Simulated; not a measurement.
**NO3−: Born-Oppenheimer dynamics**

Aim: follow NO3− for 20 steps with a Langevin thermostat (700 K) and see how far bonds stretch and how energy moves between motion and potential.

Computed with an electronic-structure code, Gaussian basis. Level: r2SCAN/6-31G* with D3(BJ) with three-body dispersion.

## 1. The geometry

The geometry comes from an earlier relaxation with PBE0-D4 in a triple-zeta def2 set; it is a stationary point.

SMILES `O=[N+]([O-])[O-]`, 4 atoms, charge -1, spin multiplicity 1.

Atoms are counted from 1 here; the program's logs count them from 0.

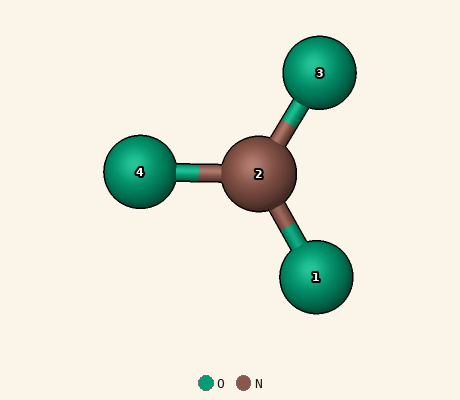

The geometry (oxygen teal, nitrogen brown); atoms are numbered from 1 in the order of the file.

Geometry (Å):

```xyz
4
NO3
O     0.29651    0.52403    1.09153
N     0.00001    0.00001    0.00000
O     0.47043   -1.11335   -0.30511
O    -0.76694    0.58933   -0.78642
```

## 2. The run

File in.yaml:

```yaml
crystal:
  periodic: [false, false, false]
  atoms:
    - {symbol: O, position_ang: [0.296511, 0.524031, 1.091525]}
    - {symbol: N, position_ang: [0.000007, 0.000005, -0.000004]}
    - {symbol: O, position_ang: [0.470435, -1.113351, -0.305113]}
    - {symbol: O, position_ang: [-0.766943, 0.589326, -0.786418]}
basis:
  gaussian: {orbitals: "6-31G*"}
total_charge: -1
hamiltonian: {xc: {name: r2SCAN}, dispersion: d3bjatm}
md: {timestep: 2 fs, n_steps: 20, ensemble: nvt_langevin, temperature: 700, initial_velocities: maxwell_boltzmann, friction: 0.01, seed: 519}
```

Started as:

```sh
$ dft run in.yaml --threads 4 --pin off --events-out ev --progress --plain --max-ram 10444MiB
```

What it wrote:

```text
Functional definition: r2SCAN
  name "r2SCAN"
  cite "Furness, Kaplan, Ning, Perdew & Sun, J. Phys. Chem. Lett. 11, 8208 (2020) doi:10.1021/acs.jpclett.0c02405"
  cite "Furness, Kaplan, Ning, Perdew & Sun, J. Phys. Chem. Lett. 11, 9248 (2020) doi:10.1021/acs.jpclett.0c03077"
  parent r2scan
  parameter k0 = 0.174
  parameter k1 = 0.065
  parameter a1 = 4.9479
  exchange = r2scan_x(k0 = k0, k1 = k1, a1 = a1)
  correlation = r2scan_c
581 factors; their error is unknown
mean field evaluation 1: about -7619.1125 eV, gradient 5.9e1 eV
mean field evaluation 2: about -7602.3516 eV, gradient 1.2e2 eV
mean field evaluation 4: about -7625.0371 eV, gradient 1.1e0 eV
mean field evaluation 8: about -7625.0135 eV, gradient 5.1e-2 eV
mean field evaluation 16: about -7625.0135 eV, gradient 1.5e-5 eV
mean field -7625.01354743 eV, -280.2140794483 hartree, gradient 1.5e-5 eV, S^2 0.000000; 0 other end points of the search recorded, 0 dependent functions left out
the calculation of the forces begins
reference -7625.01354975 eV, -280.2140795336 hartree; 16, 16 occupied and 44, 44 virtual orbitals, 581 factors
md step     0: t =     0.00 fs  T =   525.0 K  F+E_penalty+E_count = -7625.02413010 eV  E_kin = 0.271446 eV  (27 SCF iters)
these checks for a lower state are left out or cut short: starts, cluster_reference, orbital_swaps, neighbouring_geometries, increment
581 factors; their error is unknown
mean field -7624.92001713 eV, -280.2106422732 hartree, gradient 1.1e-5 eV, S^2 0.000000; 0 other end points of the search recorded, 0 dependent functions left out
the calculation of the forces begins
reference -7624.92001945 eV, -280.2106423583 hartree; 16, 16 occupied and 44, 44 virtual orbitals, 581 factors
md step     1: t =     2.00 fs  T =   402.7 K  F+E_penalty+E_count = -7624.93060025 eV  E_kin = 0.208187 eV  (31 SCF iters)
these checks for a lower state are left out or cut short: starts, cluster_reference, orbital_swaps, neighbouring_geometries, increment
581 factors; their error is unknown
mean field -7624.78736968 eV, -280.2057675693 hartree, gradient 2.3e-5 eV, S^2 0.000000; 0 other end points of the search recorded, 0 dependent functions left out
the calculation of the forces begins
reference -7624.78737200 eV, -280.2057676546 hartree; 16, 16 occupied and 44, 44 virtual orbitals, 581 factors
md step     2: t =     4.00 fs  T =   262.2 K  F+E_penalty+E_count = -7624.79795280 eV  E_kin = 0.135577 eV  (29 SCF iters)
these checks for a lower state are left out or cut short: starts, cluster_reference, orbital_swaps, neighbouring_geometries, increment
581 factors; their error is unknown
mean field evaluation 32: about -7624.8265 eV, gradient 5.6e-3 eV
mean field -7624.80256949 eV, -280.2063261519 hartree, gradient 1.9e-5 eV, S^2 0.000000; 0 other end points of the search recorded, 0 dependent functions left out
the calculation of the forces begins
reference -7624.80257182 eV, -280.2063262374 hartree; 16, 16 occupied and 44, 44 virtual orbitals, 581 factors
md step     3: t =     6.00 fs  T =   308.7 K  F+E_penalty+E_count = -7624.81315189 eV  E_kin = 0.159586 eV  (31 SCF iters)
these checks for a lower state are left out or cut short: starts, cluster_reference, orbital_swaps, neighbouring_geometries, increment
581 factors; their error is unknown
mean field -7624.93120081 eV, -280.2110532660 hartree, gradient 1.6e-5 eV, S^2 0.000000; 0 other end points of the search recorded, 0 dependent functions left out
the calculation of the forces begins
reference -7624.93120315 eV, -280.2110533518 hartree; 16, 16 occupied and 44, 44 virtual orbitals, 581 factors
md step     4: t =     8.00 fs  T =   526.8 K  F+E_penalty+E_count = -7624.94178139 eV  E_kin = 0.272373 eV  (30 SCF iters)
these checks for a lower state are left out or cut short: starts, cluster_reference, orbital_swaps, neighbouring_geometries, increment
581 factors; their error is unknown
mean field -7624.99866471 eV, -280.2135325184 hartree, gradient 1.0e-5 eV, S^2 0.000000; 0 other end points of the search recorded, 0 dependent functions left out
the calculation of the forces begins
reference -7624.99866706 eV, -280.2135326046 hartree; 16, 16 occupied and 44, 44 virtual orbitals, 581 factors
md step     5: t =    10.00 fs  T =   688.5 K  F+E_penalty+E_count = -7625.00924252 eV  E_kin = 0.355957 eV  (31 SCF iters)
these checks for a lower state are left out or cut short: starts, cluster_reference, orbital_swaps, neighbouring_geometries, increment
581 factors; their error is unknown
mean field -7624.95080900 eV, -280.2117738535 hartree, gradient 1.3e-5 eV, S^2 0.000000; 0 other end points of the search recorded, 0 dependent functions left out
the calculation of the forces begins
reference -7624.95081136 eV, -280.2117739401 hartree; 16, 16 occupied and 44, 44 virtual orbitals, 581 factors
md step     6: t =    12.00 fs  T =   663.0 K  F+E_penalty+E_count = -7624.96138367 eV  E_kin = 0.342779 eV  (31 SCF iters)
these checks for a lower state are left out or cut short: starts, cluster_reference, orbital_swaps, neighbouring_geometries, increment
581 factors; their error is unknown
mean field evaluation 64: about -7624.8346 eV, gradient 1.3e-5 eV
mean field -7624.83463413 eV, -280.2075045057 hartree, gradient 1.3e-5 eV, S^2 0.000000; 0 other end points of the search recorded, 0 dependent functions left out
the calculation of the forces begins
reference -7624.83463650 eV, -280.2075045927 hartree; 16, 16 occupied and 44, 44 virtual orbitals, 581 factors
md step     7: t =    14.00 fs  T =   390.6 K  F+E_penalty+E_count = -7624.84520656 eV  E_kin = 0.201978 eV  (31 SCF iters)
these checks for a lower state are left out or cut short: starts, cluster_reference, orbital_swaps, neighbouring_geometries, increment
581 factors; their error is unknown
mean field -7624.71414417 eV, -280.2030765813 hartree, gradient 1.2e-5 eV, S^2 0.000000; 0 other end points of the search recorded, 0 dependent functions left out
the calculation of the forces begins
reference -7624.71414654 eV, -280.2030766684 hartree; 16, 16 occupied and 44, 44 virtual orbitals, 581 factors
md step     8: t =    16.00 fs  T =   257.7 K  F+E_penalty+E_count = -7624.72471607 eV  E_kin = 0.133257 eV  (31 SCF iters)
these checks for a lower state are left out or cut short: starts, cluster_reference, orbital_swaps, neighbouring_geometries, increment
581 factors; their error is unknown
mean field -7624.65868330 eV, -280.2010384319 hartree, gradient 2.6e-5 eV, S^2 0.000000; 0 other end points of the search recorded, 0 dependent functions left out
the calculation of the forces begins
reference -7624.65868567 eV, -280.2010385190 hartree; 16, 16 occupied and 44, 44 virtual orbitals, 581 factors
md step     9: t =    18.00 fs  T =    95.9 K  F+E_penalty+E_count = -7624.66925556 eV  E_kin = 0.049586 eV  (30 SCF iters)
these checks for a lower state are left out or cut short: starts, cluster_reference, orbital_swaps, neighbouring_geometries, increment
581 factors; their error is unknown
mean field -7624.71896158 eV, -280.2032536178 hartree, gradient 2.1e-5 eV, S^2 0.000000; 0 other end points of the search recorded, 0 dependent functions left out
the calculation of the forces begins
reference -7624.71896394 eV, -280.2032537047 hartree; 16, 16 occupied and 44, 44 virtual orbitals, 581 factors
md step    10: t =    20.00 fs  T =   290.8 K  F+E_penalty+E_count = -7624.72953459 eV  E_kin = 0.150360 eV  (31 SCF iters)
these checks for a lower state are left out or cut short: starts, cluster_reference, orbital_swaps, neighbouring_geometries, increment
581 factors; their error is unknown
mean field -7624.85960235 eV, -280.2084220709 hartree, gradient 1.4e-5 eV, S^2 0.000000; 0 other end points of the search recorded, 0 dependent functions left out
the calculation of the forces begins
reference -7624.85960471 eV, -280.2084221576 hartree; 16, 16 occupied and 44, 44 virtual orbitals, 581 factors
md step    11: t =    22.00 fs  T =   572.0 K  F+E_penalty+E_count = -7624.87017685 eV  E_kin = 0.295725 eV  (29 SCF iters)
these checks for a lower state are left out or cut short: starts, cluster_reference, orbital_swaps, neighbouring_geometries, increment
581 factors; their error is unknown
mean field evaluation 96: about -7624.9755 eV, gradient 1.6e-1 eV
mean field -7624.97557379 eV, -280.2126839427 hartree, gradient 1.2e-5 eV, S^2 0.000000; 0 other end points of the search recorded, 0 dependent functions left out
the calculation of the forces begins
reference -7624.97557614 eV, -280.2126840291 hartree; 16, 16 occupied and 44, 44 virtual orbitals, 581 factors
md step    12: t =    24.00 fs  T =   769.9 K  F+E_penalty+E_count = -7624.98615077 eV  E_kin = 0.398094 eV  (30 SCF iters)
these checks for a lower state are left out or cut short: starts, cluster_reference, orbital_swaps, neighbouring_geometries, increment
581 factors; their error is unknown
mean field -7624.91613124 eV, -280.2104994691 hartree, gradient 1.6e-5 eV, S^2 0.000000; 0 other end points of the search recorded, 0 dependent functions left out
the calculation of the forces begins
reference -7624.91613358 eV, -280.2104995551 hartree; 16, 16 occupied and 44, 44 virtual orbitals, 581 factors
md step    13: t =    26.00 fs  T =   795.0 K  F+E_penalty+E_count = -7624.92671115 eV  E_kin = 0.411049 eV  (29 SCF iters)
these checks for a lower state are left out or cut short: starts, cluster_reference, orbital_swaps, neighbouring_geometries, increment
581 factors; their error is unknown
mean field -7624.68768131 eV, -280.2021040893 hartree, gradient 1.3e-5 eV, S^2 0.000000; 0 other end points of the search recorded, 0 dependent functions left out
the calculation of the forces begins
reference -7624.68768364 eV, -280.2021041749 hartree; 16, 16 occupied and 44, 44 virtual orbitals, 581 factors
md step    14: t =    28.00 fs  T =   527.8 K  F+E_penalty+E_count = -7624.69826356 eV  E_kin = 0.272905 eV  (31 SCF iters)
these checks for a lower state are left out or cut short: starts, cluster_reference, orbital_swaps, neighbouring_geometries, increment
581 factors; their error is unknown
mean field -7624.61185722 eV, -280.1993176055 hartree, gradient 2.1e-5 eV, S^2 0.000000; 0 other end points of the search recorded, 0 dependent functions left out
the calculation of the forces begins
reference -7624.61185954 eV, -280.1993176907 hartree; 16, 16 occupied and 44, 44 virtual orbitals, 581 factors
md step    15: t =    30.00 fs  T =   477.0 K  F+E_penalty+E_count = -7624.62244066 eV  E_kin = 0.246645 eV  (29 SCF iters)
these checks for a lower state are left out or cut short: starts, cluster_reference, orbital_swaps, neighbouring_geometries, increment
581 factors; their error is unknown
mean field evaluation 128: about -7624.7769 eV, gradient 9.6e-6 eV
mean field -7624.77685309 eV, -280.2053810917 hartree, gradient 9.6e-6 eV, S^2 0.000000; 0 other end points of the search recorded, 0 dependent functions left out
the calculation of the forces begins
reference -7624.77685540 eV, -280.2053811766 hartree; 16, 16 occupied and 44, 44 virtual orbitals, 581 factors
md step    16: t =    32.00 fs  T =   736.5 K  F+E_penalty+E_count = -7624.78743664 eV  E_kin = 0.380795 eV  (29 SCF iters)
these checks for a lower state are left out or cut short: starts, cluster_reference, orbital_swaps, neighbouring_geometries, increment
581 factors; their error is unknown
mean field -7624.87303932 eV, -280.2089158706 hartree, gradient 1.9e-5 eV, S^2 0.000000; 0 other end points of the search recorded, 0 dependent functions left out
the calculation of the forces begins
reference -7624.87304164 eV, -280.2089159556 hartree; 16, 16 occupied and 44, 44 virtual orbitals, 581 factors
581 factors; their error is unknown
mean field -7624.87303932 eV, -280.2089158706 hartree, gradient 1.8e-5 eV, S^2 0.000000; 1 other end points of the search recorded, 0 dependent functions left out
the calculation of the forces begins
reference -7624.87304164 eV, -280.2089159556 hartree; 16, 16 occupied and 44, 44 virtual orbitals, 581 factors
md step    17: t =    34.00 fs  T =   846.5 K  F+E_penalty+E_count = -7624.88362220 eV  E_kin = 0.437670 eV  (28 SCF iters)
these checks for a lower state are left out or cut short: starts, cluster_reference, orbital_swaps, neighbouring_geometries, increment
581 factors; their error is unknown
mean field evaluation 160: about -7624.8686 eV, gradient 2.1e-5 eV
mean field -7624.86863104 eV, -280.2087538690 hartree, gradient 2.1e-5 eV, S^2 0.000000; 0 other end points of the search recorded, 0 dependent functions left out
the calculation of the forces begins
reference -7624.86863336 eV, -280.2087539543 hartree; 16, 16 occupied and 44, 44 virtual orbitals, 581 factors
md step    18: t =    36.00 fs  T =   987.7 K  F+E_penalty+E_count = -7624.87921260 eV  E_kin = 0.510691 eV  (30 SCF iters)
these checks for a lower state are left out or cut short: starts, cluster_reference, orbital_swaps, neighbouring_geometries, increment
581 factors; their error is unknown
mean field -7624.77947220 eV, -280.2054773422 hartree, gradient 1.8e-5 eV, S^2 0.000000; 0 other end points of the search recorded, 0 dependent functions left out
the calculation of the forces begins
reference -7624.77947453 eV, -280.2054774280 hartree; 16, 16 occupied and 44, 44 virtual orbitals, 581 factors
md step    19: t =    38.00 fs  T =   731.9 K  F+E_penalty+E_count = -7624.79005180 eV  E_kin = 0.378423 eV  (30 SCF iters)
these checks for a lower state are left out or cut short: starts, cluster_reference, orbital_swaps, neighbouring_geometries, increment
581 factors; their error is unknown
mean field -7624.65333618 eV, -280.2008419291 hartree, gradient 1.3e-5 eV, S^2 0.000000; 0 other end points of the search recorded, 0 dependent functions left out
the calculation of the forces begins
reference -7624.65333853 eV, -280.2008420154 hartree; 16, 16 occupied and 44, 44 virtual orbitals, 581 factors
581 factors; their error is unknown
mean field evaluation 192: about -7624.6533 eV, gradient 4.1e-5 eV
mean field -7624.65333618 eV, -280.2008419291 hartree, gradient 1.4e-5 eV, S^2 0.000000; 1 other end points of the search recorded, 0 dependent functions left out
the calculation of the forces begins
reference -7624.65333853 eV, -280.2008420154 hartree; 16, 16 occupied and 44, 44 virtual orbitals, 581 factors
md step    20: t =    40.00 fs  T =   527.8 K  F+E_penalty+E_count = -7624.66391296 eV  E_kin = 0.272907 eV  (28 SCF iters)
Total energy: -7624.66391531 eV, -280.2012307049 hartree
Atom 0 at     0.407053     0.707001     0.978611 Å, force     0.027276    -0.579260    -0.037363 eV/Å
Atom 1 at     0.007171    -0.031601     0.018286 Å, force    -3.043172     6.616051    -0.427474 eV/Å
Atom 2 at     0.451421    -1.122670    -0.153969 Å, force     0.974831    -3.771708    -1.012342 eV/Å
Atom 3 at    -0.912726     0.566072    -0.805696 Å, force     2.041064    -2.265083     1.477179 eV/Å
Dipole moment:     0.101687    -0.165671     0.037973 e Å
```

Run time: 13 s. Hardware: 4 threads of Arm Neoverse V1, shared host.

## 3. Frames and traces

Step by step, with energies from the first frame:

| time (fs) | T (K) | potential (meV) | N2–O4 (Å) |
| --- | --- | --- | --- |
| 0.0 | 525 | 0.0 | 1.247 |
| 2.0 | 403 | 93.5 | 1.206 |
| 4.0 | 262 | 226.2 | 1.182 |
| 6.0 | 309 | 211.0 | 1.188 |
| 8.0 | 527 | 82.3 | 1.222 |
| 10.0 | 688 | 14.9 | 1.269 |
| 12.0 | 663 | 62.7 | 1.318 |
| 14.0 | 391 | 178.9 | 1.356 |
| 16.0 | 258 | 299.4 | 1.378 |
| 18.0 | 96 | 354.9 | 1.380 |
| 20.0 | 291 | 294.6 | 1.360 |
| 22.0 | 572 | 154.0 | 1.320 |
| 24.0 | 770 | 38.0 | 1.265 |
| 26.0 | 795 | 97.4 | 1.207 |
| 28.0 | 528 | 325.9 | 1.164 |
| 30.0 | 477 | 401.7 | 1.159 |
| 32.0 | 736 | 236.7 | 1.196 |
| 34.0 | 846 | 140.5 | 1.254 |
| 36.0 | 988 | 144.9 | 1.310 |
| 38.0 | 732 | 234.1 | 1.351 |
| 40.0 | 528 | 360.2 | 1.372 |

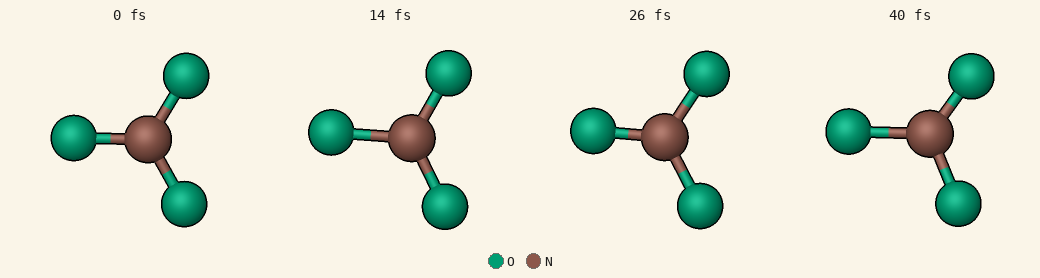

Four frames; sticks are those of the first frame.

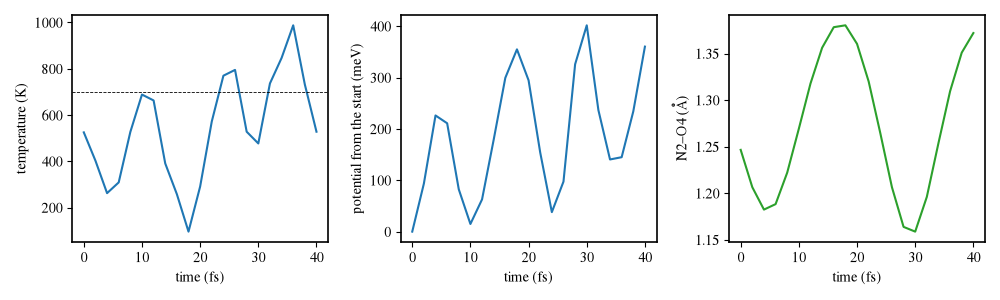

Temperature (the set value dashed), potential energy and the bond that swings most.

Positions (Å) and forces (eV/Å) at 40.0 fs:

```xyz
4

O     0.407    0.707    0.979    0.027   -0.579   -0.037
N     0.007   -0.032    0.018   -3.043    6.616   -0.427
O     0.451   -1.123   -0.154    0.975   -3.772   -1.012
O    -0.913    0.566   -0.806    2.041   -2.265    1.477
```

## 4. Outcome

```
                         quantity                          value
                           length             20 steps of 2.0 fs
temperature, first and last frame                     525, 528 K
         temperature, second half  mean 660 K, from 291 to 988 K
           swing of the potential                        402 meV
                   range of N2–O4               1.159 to 1.380 Å
```

What this shows: The temperature starts at 525 K and ranges from 96 to 988 K; in so small a system it swings widely. The first value differs from the one set because the log counts other degrees of freedom than the draw of velocities did. N2–O4 swings most, by 0.22 Å; no bond breaks. A run of 40 fs gives no averages.
